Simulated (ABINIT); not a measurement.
# KBr (Pm-3m): a self-consistent loop beyond G0W0, cycle by cycle

How far does self-consistency move the gap of KBr (Pm-3m)?

Method: LDA and many-body steps on it, plane waves, in ABINIT 10.8.3.

### 1. Starting point

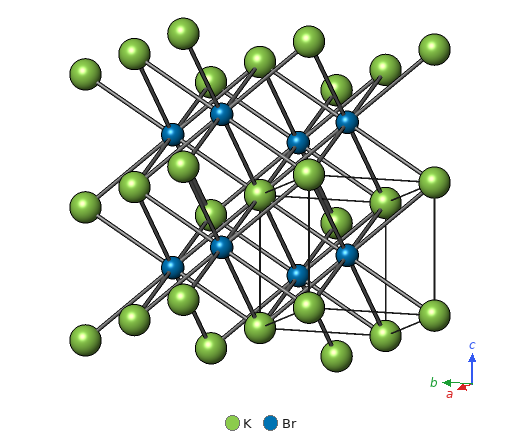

The starting structure, seen from a free direction (potassium green, bromine blue). 2×2×2 cells are drawn. Some periodic images of atoms are drawn too.

The cell and positions are those that the Materials Project relaxed with its own functionals (PBE, PBE+U or r2SCAN), kept fixed. This is not the form that KBr usually takes at ambient conditions.

### 2. Empty states on the mesh, 2×2×2 mesh, 55 bands

This step: ABINIT 10.8.3; DFT, LDA, plane waves, norm-conserving pseudopotentials.

The sums over transitions need many empty states on a uniform mesh; this step solves for them.

The input, run.abi:

```
acell 3*1.0 Angstrom
rprim 
  4.043499000000 0.000000000000 0.000000000000
  0.000000000000 4.043499000000 0.000000000000
  0.000000000000 0.000000000000 4.043499000000
ntypat 2
znucl 19 35
natom 2
typat 1 2
xred 
  0.000000000000 0.000000000000 0.000000000000
  0.500000000000 0.500000000000 0.500000000000
pp_dirpath "pseudos"
pseudos "K.upf, Br.upf"
ecut 32
ngkpt 2 2 2
nshiftk 1
shiftk 0 0 0
kptopt 1
chksymbreak 0
iscf -2
irdden 1
istwfk *1
nband 55
nbdbuf 4
tolwfr 1e-09
nstep 60
prtvol 0
indata_prefix "in"
outdata_prefix "out"
tmpdata_prefix "tmp"
```

Run with:

```bash
$ OMP_NUM_THREADS=1 mpirun -n 4 abinit run.abi > log
```

Numbers of over 12 decimals in the logs are rounded to 6 here.

Output:

```text
.Version 10.8.3 of ABINIT. v10.8.2 released Aug 2026.

 Symmetries : space group Pm -3 m (#221); Bravais cP (primitive cubic)
[... echo of the input left out ...]
== DATASET  1 ==================================================================
-   mpi_nproc: 4, omp_nthreads: 1 (-1 if OMP is not activated)

--- !DatasetInfo
iteration_state: {dtset: 1, }
dimensions: {natom: 2, nkpt: 4, mband: 55, nsppol: 1, nspinor: 1, nspden: 1, mpw: 3900, }
cutoff_energies: {ecut:  32.0, pawecutdg:  -1.0, }
[...]
1.10569    1.10569    1.10569    1.11747    1.11747    1.19457    1.19457    1.19457
   1.19610    1.40974    1.42375    1.42375    1.42375    1.42847    1.42847    1.42847
   1.46362    1.46362    1.46362    1.53376    1.53376    1.53376    1.60778
 prteigrs : prtvol=0 or 1, do not print more k-points.

== END DATASET(S) ==============================================================
================================================================================

 -outvars: echo values of variables after computation  --------
            nband          55
             nkpt           4
          spgroup         221
 [... the other variables as echoed above ...]

 Calculation completed.
```

Elapsed: 12 s, on 4 MPI ranks of Arm Neoverse V1, shared host; peak memory 0.26 GiB.

This step gave:

```yaml
gap: 3.473 eV
k_of_the_valence_top: 0.5, 0.5, 0
k_of_the_conduction_bottom: 0, 0, 0
least_direct_gap: 3.741 eV
k_points_computed: 4
lowest_point_of_the_top_converged_band_above_the_valence_top: 37.99 eV
```

On this mesh the gap is 3.473 eV.

The density comes from a self-consistent run that is not shown.

### 3. Screening, 2×2×2 mesh, 51 bands, screening to 106.1 eV

The RPA dielectric matrix is built and inverted for each q.

This step: RPA screening on LDA, plane waves, norm-conserving pseudopotentials.

run.abi, as its differences from that of step 2:

```diff
@@ -20,10 +20,11 @@
 chksymbreak 0
-iscf -2
-irdden 1
 istwfk *1
-nband 55
-nbdbuf 4
-tolwfr 1e-09
-nstep 60
-prtvol 0
+occopt 1
+irdwfk 1
+optdriver 3
+nband 51
+ecuteps 3.9
+inclvkb 2
+awtr 1
+symchi 1
 indata_prefix "in"
```

Output:

```text
.Version 10.8.3 of ABINIT. v10.8.2 released Aug 2026.

 Symmetries : space group Pm -3 m (#221); Bravais cP (primitive cubic)
[... echo of the input left out ...]
== DATASET  1 ==================================================================
-   mpi_nproc: 4, omp_nthreads: 1 (-1 if OMP is not activated)

--- !DatasetInfo
iteration_state: {dtset: 1, }
dimensions: {natom: 2, nkpt: 4, mband: 51, nsppol: 1, nspinor: 1, nspden: 1, mpw: 3900, }
cutoff_energies: {ecut:  32.0, pawecutdg:  -1.0, }
electrons: {nelect:   1.60000000E+01, charge:   0.00000000E+00, occopt:   1.00000000E+00, tsmear:   1.00000000E-02, }

 SCREENING: Calculation of the susceptibility and dielectric matrices

 Based on a program developped by R.W. Godby, V. Olevano, G. Onida, and L. Reining.
 Incorporated in ABINIT by V. Olevano, G.-M. Rignanese, and M. Torrent.
.Using double precision arithmetic ; gwpc =  8

[... cell and pseudopotentials left out ...]
--------------------------------------------------------------------------------

 ==== K-mesh for the wavefunctions ====
 Number of points in the irreducible wedge :     4
[... list of points left out ...]
 Together with 48 symmetry operations and time-reversal symmetry
 yields     8 points in the full Brillouin Zone.

 ==== Q-mesh for the screening function ====
 Number of points in the irreducible wedge :     4
[... list of points left out ...]
 Together with 48 symmetry operations and time-reversal symmetry
 yields     8 points in the full Brillouin Zone.

 setmesh: FFT mesh size selected  =    27x   27x   27
          total number of points  =        19683

 vcoul_init : cutoff-mode = AUXILIARY_FUNCTION
 q-points for optical limit:   1
     1)      0.000010    0.000020    0.000030

- screening: taking advantage of time-reversal symmetry
- Maximum band index for partially occupied states nbvw = 8
- Remaining bands to be divided among processors   nbcw = 43
- Number of bands treated by each node ~10

 Number of electrons calculated from density =   16.0000; Expected =   16.0000
 average of density, n =  0.035863
 r_s =    1.8811
 omega_plasma =   18.2676 [eV]

 calculating chi0 at frequencies [eV] :
  1    0.000000E+00    0.000000E+00
  2    0.000000E+00    1.826759E+01

--------------------------------------------------------------------------------
  q-point number  1        q = ( 0.000000, 0.000000, 0.000000) [r.l.u.]
--------------------------------------------------------------------------------
[... chi0 elements left out ...]
 For q-point:  0.000010 0.000020 0.000030
  dielectric constant =   3.7633
  dielectric constant without local fields =   4.4189

  Average fulfillment of the sum rule on Im[epsilon] for q-point    1 :     59.99  [%]
[... wings left out ...]
  q-point number  2        q = ( 0.500000, 0.000000, 0.000000) [r.l.u.]
--------------------------------------------------------------------------------
[... chi0 elements left out ...]
  Average fulfillment of the sum rule on Im[epsilon] for q-point    2 :     70.48  [%]

 [... 2 further q-points ...]
```

Elapsed: 3.3 s, on 4 MPI ranks; peak memory 0.42 GiB.

This step gave:

| Property | Result |
| --- | --- |
| ε∞ with local fields, on this mesh, along the program's q direction | 3.763 |
| the same without local fields | 4.419 |
| plasma frequency | 18.27 eV |
| plane waves in the screening matrix | 171 |

Local fields lower ε∞ by 15 %. On a Γ-centred mesh this coarse the value itself is usually too large, while a short band sum pulls it down.

### 4. G0W0

The self-energy is evaluated for the states that the input lists, and the levels follow from it, in one-shot runs by the linearised quasiparticle equation.

This step: G0W0 on LDA, plane waves, norm-conserving pseudopotentials.

run.abi, as its differences from that of step 3:

```diff
@@ -23,8 +23,17 @@
 irdwfk 1
-optdriver 3
+optdriver 4
 nband 51
+gwcalctyp 0
+ecutsigx 32
+symsigma 1
+nkptgw 2
+kptgw 
+  0.5000000000 0.5000000000 0.0000000000
+  0.0000000000 0.0000000000 0.0000000000
+bdgw 
+  6 10
+  6 11
 ecuteps 3.9
-inclvkb 2
-awtr 1
-symchi 1
+irdscr 1
+ppmodel 1
 indata_prefix "in"
```

Output:

```text
.Version 10.8.3 of ABINIT. v10.8.2 released Aug 2026.

 Symmetries : space group Pm -3 m (#221); Bravais cP (primitive cubic)
[... echo of the input left out ...]
== DATASET  1 ==================================================================
-   mpi_nproc: 4, omp_nthreads: 1 (-1 if OMP is not activated)

--- !DatasetInfo
iteration_state: {dtset: 1, }
dimensions: {natom: 2, nkpt: 4, mband: 51, nsppol: 1, nspinor: 1, nspden: 1, mpw: 3900, }
cutoff_energies: {ecut:  32.0, pawecutdg:  -1.0, }
electrons: {nelect:   1.60000000E+01, charge:   0.00000000E+00, occopt:   1.00000000E+00, tsmear:   1.00000000E-02, }

 SIGMA: Calculation of the GW corrections

 Based on a program developped by R.W. Godby, V. Olevano, G. Onida, and L. Reining.
 Incorporated in ABINIT by V. Olevano, G.-M. Rignanese, and M. Torrent.
.Using double precision arithmetic ; gwpc =  8

[... cell and pseudopotentials left out ...]
--------------------------------------------------------------------------------

 ==== K-mesh for the wavefunctions ====
 Number of points in the irreducible wedge :     4
[... list of points left out ...]
 Together with 48 symmetry operations and time-reversal symmetry
 yields     8 points in the full Brillouin Zone.

 ==== Q-mesh for screening function ====
 Number of points in the irreducible wedge :     4
[... list of points left out ...]
 Together with 48 symmetry operations and time-reversal symmetry
 yields     8 points in the full Brillouin Zone.

 vcoul_init : cutoff-mode = AUXILIARY_FUNCTION
 q-points for optical limit:   1
     1)      0.000010    0.000020    0.000030
 setmesh: FFT mesh size selected  =    40x   40x   40
          total number of points  =        64000

 Number of electrons calculated from density =   16.0000; Expected =   16.0000
 average of density, n =  0.035863
 r_s =    1.8811
 omega_plasma =   18.2676 [eV]

 === KS Band Gaps ===
  >>>> For spin  1
   Minimum direct gap =   3.7415 [eV], located at k-point      :   0.0000  0.0000  0.0000
   Fundamental gap    =   3.4734 [eV], Top of valence bands at :   0.5000  0.5000  0.0000
                                       Bottom of conduction at :   0.0000  0.0000  0.0000
 SIGMA fundamental parameters:
 PLASMON POLE MODEL  1
 number of plane-waves for SigmaX                 3887
 number of plane-waves for SigmaC and W            171
 number of plane-waves for wavefunctions          3887
 number of bands                                    51
 number of independent spin polarizations            1
 number of spinorial components                      1
 number of k-points in IBZ                           4
 number of q-points in IBZ                           4
 number of symmetry operations                      48
 number of k-points in BZ                            8
 number of q-points in BZ                            8
 number of frequencies for dSigma/dE                 9
 frequency step for dSigma/dE [eV]                0.25
 number of omega for Sigma on real axis              0
 max omega for Sigma on real axis  [eV]           0.00
 zcut for avoiding poles [eV]                     0.10

 EPSILON^-1 parameters (SCR file):
 dimension of the eps^-1 matrix on file            171
 dimension of the eps^-1 matrix used               171
 number of plane-waves for wavefunctions          3887
 number of bands                                    51
 number of q-points in IBZ                           4
 number of frequencies                               2
 number of real frequencies                          1
 number of imag frequencies                          1

 matrix elements of self-energy operator (all in [eV])

 Perturbative Calculation

--- !SelfEnergy_ee
iteration_state: {dtset: 1, }
kpoint     : [   0.500,    0.500,    0.000, ]
spin       : 1
KS_gap     :    4.912
QP_gap     :    7.296
Delta_QP_KS:    2.384
data: !SigmaeeData |
     Band     E0 <VxcDFT>   SigX SigC(E0)      Z dSigC/dE  Sig(E)    E-E0       E
        6  -0.485 -11.786 -15.596   2.382   0.803  -0.245 -12.933  -1.147  -1.632
        7  -0.485 -11.786 -15.596   2.382   0.803  -0.245 -12.933  -1.147  -1.632
        8   0.934 -12.877 -16.623   2.484   0.806  -0.240 -13.894  -1.017  -0.083
        9   5.846  -7.855  -3.158  -3.081   0.846  -0.183  -6.488   1.367   7.213
       10   7.173  -9.021  -3.831  -3.090   0.843  -0.186  -7.250   1.771   8.944

--- !SelfEnergy_ee
iteration_state: {dtset: 1, }
kpoint     : [   0.000,    0.000,    0.000, ]
spin       : 1
KS_gap     :    3.741
QP_gap     :    6.039
Delta_QP_KS:    2.298
data: !SigmaeeData |
     Band     E0 <VxcDFT>   SigX SigC(E0)      Z dSigC/dE  Sig(E)    E-E0       E
        6   0.666 -12.659 -16.413   2.455   0.806  -0.241 -13.706  -1.047  -0.381
        7   0.666 -12.659 -16.413   2.455   0.806  -0.241 -13.706  -1.047  -0.381
        8   0.666 -12.659 -16.413   2.455   0.806  -0.241 -13.706  -1.047  -0.381
        9   4.407  -7.880  -3.262  -3.138   0.845  -0.184  -6.630   1.251   5.658
       10   6.528  -8.328  -3.363  -3.058   0.845  -0.183  -6.716   1.612   8.140
       11   6.528  -8.328  -3.363  -3.058   0.845  -0.183  -6.716   1.612   8.140

== END DATASET(S) ==============================================================
================================================================================

 -outvars: echo values of variables after computation  --------
           etotal      0.0000000000E+00
            nband          51
             nkpt           4
          spgroup         221
 [... the other variables as echoed above ...]

 Calculation completed.
```

Run time: 3.6 s. Hardware: 4 MPI ranks; peak memory 0.47 GiB.

Numbers from this step:

```yaml
g0w0_gap_on_the_points_computed: 5.741 eV
starting_gap_on_the_mesh: 3.473 eV
k_of_the_valence_top: 0.5, 0.5, 0
k_of_the_conduction_bottom: 0, 0, 0
z_at_the_valence_top: 0.806
z_at_the_conduction_bottom: 0.845
least_direct_g0w0_gap_on_the_computed_points: 6.039 eV
```

The gap on the mesh goes from 3.47 eV to 5.74 eV, a correction of +2.27 eV.

### 5. evGW0, cycle 1

This step: evGW0 on LDA, plane waves, norm-conserving pseudopotentials.

run.abi, as its differences from that of step 4:

```diff
@@ -25,12 +25,16 @@
 nband 51
-gwcalctyp 0
+gwcalctyp 10
 ecutsigx 32
 symsigma 1
-nkptgw 2
+nkptgw 4
 kptgw 
+  0.0000000000 0.0000000000 0.0000000000
+  0.5000000000 0.0000000000 0.0000000000
   0.5000000000 0.5000000000 0.0000000000
-  0.0000000000 0.0000000000 0.0000000000
+  0.5000000000 0.5000000000 0.5000000000
 bdgw 
-  6 10
-  6 11
+  1 14
+  1 14
+  1 14
+  1 14
 ecuteps 3.9
```

Output:

```text
.Version 10.8.3 of ABINIT. v10.8.2 released Aug 2026.

 Symmetries : space group Pm -3 m (#221); Bravais cP (primitive cubic)
[... echo of the input left out ...]
== DATASET  1 ==================================================================
-   mpi_nproc: 4, omp_nthreads: 1 (-1 if OMP is not activated)

--- !DatasetInfo
iteration_state: {dtset: 1, }
dimensions: {natom: 2, nkpt: 4, mband: 51, nsppol: 1, nspinor: 1, nspden: 1, mpw: 3900, }
cutoff_energies: {ecut:  32.0, pawecutdg:  -1.0, }
electrons: {nelect:   1.60000000E+01, charge:   0.00000000E+00, occopt:   1.00000000E+00, tsmear:   1.00000000E-02, }

 SIGMA: Calculation of the GW corrections

 Based on a program developped by R.W. Godby, V. Olevano, G. Onida, and L. Reining.
 Incorporated in ABINIT by V. Olevano, G.-M. Rignanese, and M. Torrent.
.Using double precision arithmetic ; gwpc =  8

[... cell and pseudopotentials left out ...]
--------------------------------------------------------------------------------

 ==== K-mesh for the wavefunctions ====
 Number of points in the irreducible wedge :     4
[... list of points left out ...]
 Together with 48 symmetry operations and time-reversal symmetry
 yields     8 points in the full Brillouin Zone.

 ==== Q-mesh for screening function ====
 Number of points in the irreducible wedge :     4
[... list of points left out ...]
 Together with 48 symmetry operations and time-reversal symmetry
 yields     8 points in the full Brillouin Zone.

 vcoul_init : cutoff-mode = AUXILIARY_FUNCTION
 q-points for optical limit:   1
     1)      0.000010    0.000020    0.000030
 setmesh: FFT mesh size selected  =    40x   40x   40
          total number of points  =        64000

 Number of electrons calculated from density =   16.0000; Expected =   16.0000
[...]
kpoint     : [   0.500,    0.500,    0.000, ]
spin       : 1
KS_gap     :    4.912
QP_gap     :    7.296
Delta_QP_KS:    2.384
data: !SigmaeeData |
     Band     E_DFT   <VxcDFT>   E(N-1)  <Hhartree>   SigX  SigC[E(N-1)]    Z     dSigC/dE  Sig[E(N)]  DeltaE  E(N)_pert E(N)_diago
[...]
--- !SelfEnergy_ee
iteration_state: {dtset: 1, }
kpoint     : [   0.500,    0.500,    0.500, ]
spin       : 1
KS_gap     :    8.570
QP_gap     :   10.947
Delta_QP_KS:    2.377
data: !SigmaeeData |
     Band     E_DFT   <VxcDFT>   E(N-1)  <Hhartree>   SigX  SigC[E(N-1)]    Z     dSigC/dE  Sig[E(N)]  DeltaE  E(N)_pert E(N)_diago
[...]
13    10.104   -12.271    10.104    22.374    -5.981    -3.222     0.829    -0.206    -9.727     2.543    12.647    13.171
       14    10.104   -12.271    10.104    22.374    -5.981    -3.222     0.829    -0.206    -9.727     2.543    12.647    13.171

 New Fermi energy :        1.021668E-01 Ha ,    2.780102E+00 eV
 New Exchange energy :    -6.385856E+00 Ha ,   -1.737680E+02 eV

 === QP Band Gaps ===
  >>>> For spin  1
   Minimum direct gap =   6.5209 [eV], located at k-point      :   0.0000  0.0000  0.0000
   Fundamental gap    =   6.2154 [eV], Top of valence bands at :   0.5000  0.5000  0.0000
                                       Bottom of conduction at :   0.0000  0.0000  0.0000

 writing QP data on file : out_QPS

 Convergence of QP corrections
 >>>>> For spin  1 <<<<<
.  kptgw no:  1; Maximum DeltaE = (   2.847  -0.000) for band index: 13
.  kptgw no:  2; Maximum DeltaE = (   2.749   0.000) for band index: 13
.  kptgw no:  3; Maximum DeltaE = (  -2.623   0.011) for band index:  4
.  kptgw no:  4; Maximum DeltaE = (   1.225   2.506) for band index:  2

== END DATASET(S) ==============================================================
================================================================================

 -outvars: echo values of variables after computation  --------
           etotal      0.0000000000E+00
            nband          51
             nkpt           4
          spgroup         221
 [... the other variables as echoed above ...]

 Calculation completed.
```

Elapsed: 9.1 s, on 4 MPI ranks; peak memory 0.72 GiB.

This step gave:

```
quasiparticle gap on the mesh                         : 6.216 eV
gap of the density functional on the mesh             : 3.473 eV
k of the valence top                                  : 0.5, 0.5, 0
k of the conduction bottom                            : 0, 0, 0
Z at the valence top                                  : 0.806
Z at the conduction bottom                            : 0.845
least direct quasiparticle gap on the computed points : 6.521 eV
```

Against G0W0 in ABINIT (2×2×2 mesh, 51 bands, screening to 106.1 eV, Godby-Needs plasmon pole), the gap moves by +0.475 eV. This first cycle still uses the starting levels; it takes the full correction, at all points of the mesh, and its linearised value is 5.741 eV.

### 6. evGW0, cycle 2

The corrected levels of the last cycle go back in.

run.abi, as its differences from that of step 5:

```diff
@@ -42,2 +42,3 @@
 ppmodel 1
+irdqps 1
 indata_prefix "in"
```

Output:

```text
.Version 10.8.3 of ABINIT. v10.8.2 released Aug 2026.

 Symmetries : space group Pm -3 m (#221); Bravais cP (primitive cubic)
[... echo of the input left out ...]
== DATASET  1 ==================================================================
-   mpi_nproc: 4, omp_nthreads: 1 (-1 if OMP is not activated)

--- !DatasetInfo
iteration_state: {dtset: 1, }
dimensions: {natom: 2, nkpt: 4, mband: 51, nsppol: 1, nspinor: 1, nspden: 1, mpw: 3900, }
cutoff_energies: {ecut:  32.0, pawecutdg:  -1.0, }
[...]
.  kptgw no:  2; Maximum DeltaE = (  -5.425  -0.048) for band index:  1
.  kptgw no:  3; Maximum DeltaE = (  -5.277  -0.033) for band index:  1
.  kptgw no:  4; Maximum DeltaE = (  -6.912  -0.046) for band index:  1

== END DATASET(S) ==============================================================
================================================================================

 -outvars: echo values of variables after computation  --------
           etotal      0.0000000000E+00
            nband          51
             nkpt           4
          spgroup         221
 [... the other variables as echoed above ...]

 Calculation completed.
```

Run time: 9.1 s. Hardware: 4 MPI ranks; peak memory 0.68 GiB.

This step gave:

| Quantity | Value |
| --- | --- |
| quasiparticle gap on the mesh | 6.083 eV |
| gap of the density functional on the mesh | 3.473 eV |
| k of the valence top | 0.5, 0.5, 0 |
| k of the conduction bottom | 0, 0, 0 |
| least direct quasiparticle gap on the computed points | 6.385 eV |

Against the cycle before, the gap moves by −0.133 eV.

(Continued in part 2 of 3.)

[Paths, hosts, dates, memory and timing lines, banners, echoed tables and standing remarks are left out of the program output.]

[Logs are printed without paths, hosts, clocks, repeated set-up lines and the standing remarks that a program may print on its own settings, such as how far it seeks lower states.]

[Runs of the session that timed out or met a known fault of the program may be left out.]

[Hosts, paths, dates, database ids (printed as entryN), source tags and the programs' standing remarks are cut or masked in the printed files.]

[G0W0 gaps are taken among the corrected bands and points alone; a level outside them can change the order at an edge.]

[Where the unnamed code stands beside ABINIT at settings called matched, ABINIT's density can come from a denser mesh and the files from another edition; pairs whose starting gaps differed by over 0.03 eV were left out, so agreement reads better than it is.]
